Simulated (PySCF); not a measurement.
# doublet CH2O+: levels of theory compared

Aim: a comparison of 3 runs (UB2PLYP/STO-3G, UB3LYP/STO-3G, USVWN5/STO-3G) of doublet CH2O+. Input form: a Python script.

Program for the calculation: PySCF 2.14.0.

6 further runs of the same task are left out: 6 set aside as unsound or not needed.

**Experimental background.**

Formaldehyde is a planar molecule in its electronic ground state, X̃ ¹A₁. The ground-state rotational constants from earlier work, based on microwave frequencies and combination differences, are A″ = 281970.572 ± 0.024 MHz, B″ = 38836.0455 ± 0.0013 MHz and C″ = 34002.2034 ± 0.0012 MHz, as quoted in [1]. A fit to the Doppler-limited ultraviolet 2₀¹4₀³ band of the vapour at 293 K and 50 Pa gives 281970.85 ± 0.27, 38836.53 ± 0.27 and 34002.67 ± 0.16 MHz [1]. The two sets differ by less than 0.5 MHz, though for C″ this is about three times the fit uncertainty; the earlier set is the more precise. All these constants include zero-point motion. Those of the equilibrium structure are higher, by roughly 1 % for A and less for B and C.

The near-ultraviolet absorption leads to the Ã ¹A₂ state, which is pyramidal at equilibrium. Laser absorption at 293 K places the origin of the 2₀¹4₀³ band at 30340.08 cm⁻¹ and that of the 2₀²4₀¹ band at 919120592 ± 48 MHz, where the uncertainty is that of the fit only and the absolute accuracy is about 600 MHz [1]. Both upper levels carry quanta of C=O stretching and out-of-plane bending, so neither origin is a vertical or a 0–0 excitation energy. The upper-state constants A′, B′ and C′ are 246402.8 ± 4.0, 33158.0 ± 1.9 and 30268.8 ± 2.3 MHz for the level 2¹4³, and 259111.6 ± 4.3, 32952.3 ± 3.3 and 29764.4 ± 3.9 MHz for 2²4¹ [1]. Data at the high-wavenumber end were excluded from the 2₀¹4₀³ fit because line positions there were strongly perturbed [1].

Dual-comb spectroscopy of the vapour, at a resolution of 50 GHz, identified individual rovibronic transitions at 873.8, 874.6 and 875.4 THz (each ± 0.1 THz) in the 4₀³ band, and at 884.5 ± 0.2, 885.3 ± 0.2 and 886.2 ± 0.1 THz in the 2₀¹4₀¹ band [2]. These are not band maxima.

Photoionization of the gas, made by pyrolysis of paraformaldehyde, gives an appearance energy of 10.88 ± 0.04 eV for H₂CO⁺, from a linear extrapolation at threshold [3]. The source finds it in excellent agreement with the literature ionization energy [3].

The vibrational frequencies come from molecules in cold solids. In an argon matrix at 11 K, formaldehyde from irradiated methanol ice has its C=O stretch at 1742.1 cm⁻¹ and its CH₂ scissoring mode at 1499.1 cm⁻¹ [5]. Formaldehyde ice at 15 K absorbs near 1727 cm⁻¹ and at 1499 and 1253 cm⁻¹ [4]; the last band is probably the CH₂ rock. Formaldehyde formed from OCS and hydrogen atoms on amorphous water ice at 10 K has bands at 1720 and 1500 cm⁻¹ [6]. The C=O stretch is thus 15 to 22 cm⁻¹ lower in the ices than in argon, presumably through stronger intermolecular interactions, while the scissoring mode hardly moves. For the C=O stretch, the argon value is the closest of these to the free molecule. Harmonic frequencies for both modes lie higher than the observed fundamentals, by roughly 30 cm⁻¹, because of anharmonicity.

Sources

[1] "Spectroscopy of formaldehyde in the 30140-30790cm^-1 range" (2008, arXiv:0804.0207)
[2] "Broadband near-ultraviolet dual comb spectroscopy" (2023, arXiv:2312.07038)
[3] "Experimental Characterization of the Isomer-Selective Generation of the Astrochemically Relevant Hydroxymethylene Radical Cation (HCOH•+/DCOH•+)" (2024, doi:10.1021/acs.jpclett.4c02374)
[4] "H-atom addition and abstraction reactions in mixed CO, H2CO and CH3OH ices: an extended view on complex organic molecule formation" (2016, arXiv:1606.01049)
[5] "VIZSLA -- Versatile Ice Zigzag Sublimation Setup for Laboratory Astrochemistry" (2021, arXiv:2107.00445)
[6] "Successive H-atom addition to solid OCS on compact amorphous solid water" (2021, arXiv:2109.02296)

This is context; the session makes no direct comparison.

**1. The molecule**

The species is CH2O+ (4 atoms), meant as a doublet with charge +1. As SMILES of the parent species, `C=O`. The coordinates come from a PBE0-D4/def2-TZVP relaxation. That shape belongs to the parent species and isn't relaxed for this state.

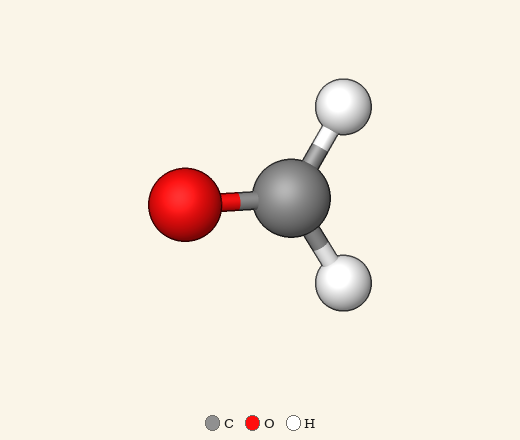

Viewed from a chosen angle; carbon grey, oxygen red, hydrogen white.

**2. The energy at UB2PLYP/STO-3G (run 1)**

job.py reads:

```python
from pyscf import gto, dft, mp

mol = gto.Mole()
mol.atom = 'C -0.002800 -0.002200 -0.003300; O 0.692000 0.544400 0.801300; H -0.544800 0.559700 -0.790500; H -0.144300 -1.101900 -0.007500'
mol.max_memory = 1860
mol.spin = 1
mol.verbose = 3
mol.charge = 1
mol.basis = 'sto-3g'
mol.build()

ks = dft.UKS(mol, xc='0.53*HF + 0.47*B88, 0.73*LYP')
ks.conv_tol = 1e-10
ks.grids.level = 5
ks.kernel()
if not ks.converged:
    ks = ks.newton().run(ks.mo_coeff, ks.mo_occ)

pt = mp.MP2(ks, frozen=2).run()
energy = ks.e_tot + 0.27 * pt.e_corr
print('PT2 part  %.8f' % (0.27 * pt.e_corr))
print(f'total energy: {energy:.8f} hartree')
```

Run with:

```bash
$ OMP_NUM_THREADS=1 python job.py
```

Log:

```text
WARN: HOMO -0.254522415292209 >= LUMO -0.25452241529221

converged SCF energy = -112.441948865685  <S^2> = 0.77485195  2S+1 = 2.0246994
E(UMP2) = -112.575161579865  E_corr = -0.133212714179797
E(SCS-UMP2) = -112.577250595754  E_corr = -0.135301730068739
PT2 part  -0.03596743
total energy: -112.47791630 hartree
```

It took 2.4 s on 1 thread of Arm Neoverse V2, shared host; peak memory 0.18 GiB.

**3. A single-point energy at UB3LYP/STO-3G (run 2)**

run.py reads:

```python
from pyscf import gto, dft

mol = gto.M(
    atom='''
C     -0.005291    -0.004157    -0.006236
O      1.307690     1.028767     1.514238
H     -1.029523     1.057680    -1.493829
H     -0.272687    -2.082289    -0.014173
''',
    basis='sto-3g',
    spin=1,
    unit='bohr',
    verbose=4,
    max_memory=1860,
    charge=1,
)

myscf = dft.UKS(mol, xc='b3lyp')
myscf.grids.level = 5
myscf.conv_tol = 1e-10
myscf.kernel()
if not myscf.converged:
    myscf = myscf.newton().run(myscf.mo_coeff, myscf.mo_occ)

e_tot = myscf.e_tot
print('E(%s) = %.9f' % ('B3LYP', e_tot))
```

Run with:

```bash
$ OMP_NUM_THREADS=1 python run.py
```

Log:

```text
PySCF version 2.14.0

[INPUT] num. atoms = 4
[INPUT] num. electrons = 15
[INPUT] charge = 1
[INPUT] spin (= nelec alpha-beta = 2S) = 1
[INPUT] symmetry False subgroup None
[INPUT] Mole.unit = bohr
[INPUT] Symbol           X                Y                Z      unit          X                Y                Z       unit  Magmom
[INPUT]  1 C     -0.002799876623  -0.002199789666  -0.003299949087 AA   -0.005291000000  -0.004157000000  -0.006236000000 Bohr   0.0
[INPUT]  2 O      0.691999746948   0.544400051747   0.801300241509 AA    1.307690000000   1.028767000000   1.514238000000 Bohr   0.0
[INPUT]  3 H     -0.544800109718   0.559700152446  -0.790500263811 AA   -1.029523000000   1.057680000000  -1.493829000000 Bohr   0.0
[INPUT]  4 H     -0.144299746114  -1.101899885349  -0.007500028610 AA   -0.272687000000  -2.082289000000  -0.014173000000 Bohr   0.0

nuclear repulsion = 31.4580749041782
number of shells = 8
number of NR pGTOs = 36
number of NR cGTOs = 12
basis = sto-3g
ecp = {}

[... 79 lines left out ...]
converged SCF energy = -112.620759748875  <S^2> = 0.75943062  2S+1 = 2.0094085
E(B3LYP) = -112.620759749
```

It took 2.5 s on 1 thread of Arm Neoverse V2, shared host; peak memory 0.17 GiB.

**4. The energy at USVWN5/STO-3G (run 3)**

run.py reads:

```python
from pyscf import gto, dft

molecule = gto.Mole()
molecule.atom = 'C -0.002800 -0.002200 -0.003300; O 0.692000 0.544400 0.801300; H -0.544800 0.559700 -0.790500; H -0.144300 -1.101900 -0.007500'
molecule.spin = 1
molecule.verbose = 3
molecule.basis = 'sto-3g'
molecule.max_memory = 1860
molecule.charge = 1
molecule.build()

ks = dft.UKS(molecule, xc='svwn')
ks.grids.level = 5
ks.conv_tol = 1e-10
ks.kernel()
if not ks.converged:
    ks = ks.newton().run(ks.mo_coeff, ks.mo_occ)

energy = ks.e_tot
print(f'total energy: {energy:.8f} hartree')
```

Run with:

```bash
$ OMP_NUM_THREADS=1 python run.py
```

Log:

```text
converged SCF energy = -111.706450116829  <S^2> = 0.75480051  2S+1 = 2.0047948
total energy: -111.70645012 hartree
```

Wall time 1.4 s (1 thread of Arm Neoverse V2, shared host); peak memory 0.13 GiB.

**5. All runs side by side**

```csv
run,level,frozen core orbitals,energy (Eh),HOMO energy (eV),LUMO energy (eV),⟨S²⟩,wall time
1,UB2PLYP/STO-3G,2,-112.477916,-20.72,-10.21,0.775,2.4 s
2,UB3LYP/STO-3G,–,-112.620760,-18.60,-13.33,0.759,2.5 s
3,USVWN5/STO-3G,–,-111.706450,-16.69,-14.81,0.755,1.4 s
```

**6. Outcome**

| quantity | value |
| --- | --- |
| run 3: total energy | -111.70645 Eh |
| run 3: HOMO energy (highest over α and β) | -16.69 eV |
| run 3: LUMO energy (lowest over α and β) | -14.81 eV |
| run 3: ⟨S²⟩ | 0.755 |

In words: Totals of different functionals can't be ranked against each other. In runs 1, 2, 3 the basis is minimal, so the values are rough. All runs together took 6.2 s, the longest 2.5 s.
